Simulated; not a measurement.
# Phonon dispersion of TiAl

TiAl, cubic, space group Pm3̄m (No. 221), with a = 3.124 Å. The plot shows phonons computed with LDA by linear response on a 4 × 4 × 4 mesh of wavevectors (a plane-wave cutoff of 420 eV and 16 × 16 × 16 k-points), at the computed lattice constants.

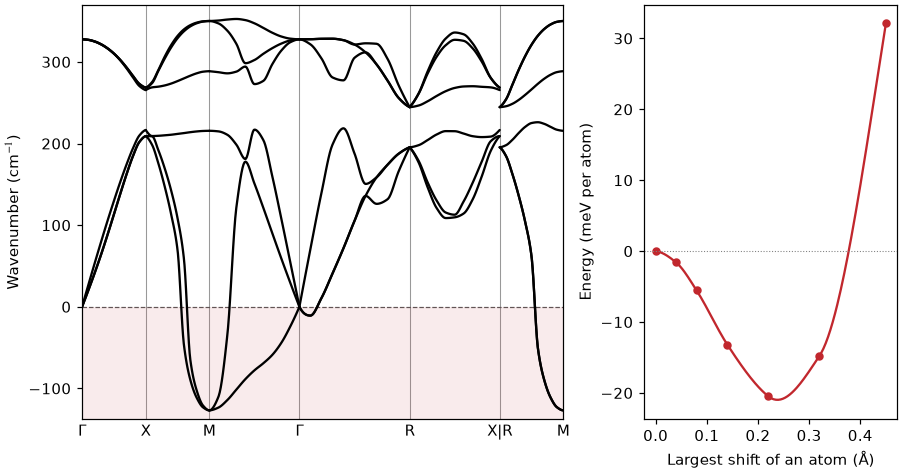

What lies below zero in the plot are imaginary frequencies. Two branches dip below zero; the softest mode has 127i cm⁻¹, at M. A static lattice of this kind isn't a minimum of the energy with LDA: displacing the atoms along the softest mode lowers it. In it Ti has 64 % of the kinetic energy. The right-hand panel shows the energy as the atoms are moved along this pattern in the fixed cell: it falls to −20.5 meV per atom at a shift of about 0.22 Å and then rises again, one side of a double well. Interpolated over the whole Brillouin zone, roughly 7 % of the modes are imaginary. Whether the structure survives at higher temperature isn't settled by this: that takes anharmonic calculations.

Run time: 4.7 min on 4 threads of Arm Neoverse V2, shared host (DFPT phonons, LDA, TiAl, 2 atoms, k-mesh 16×16×16, cutoff 420 eV, q-mesh 4×4×4).
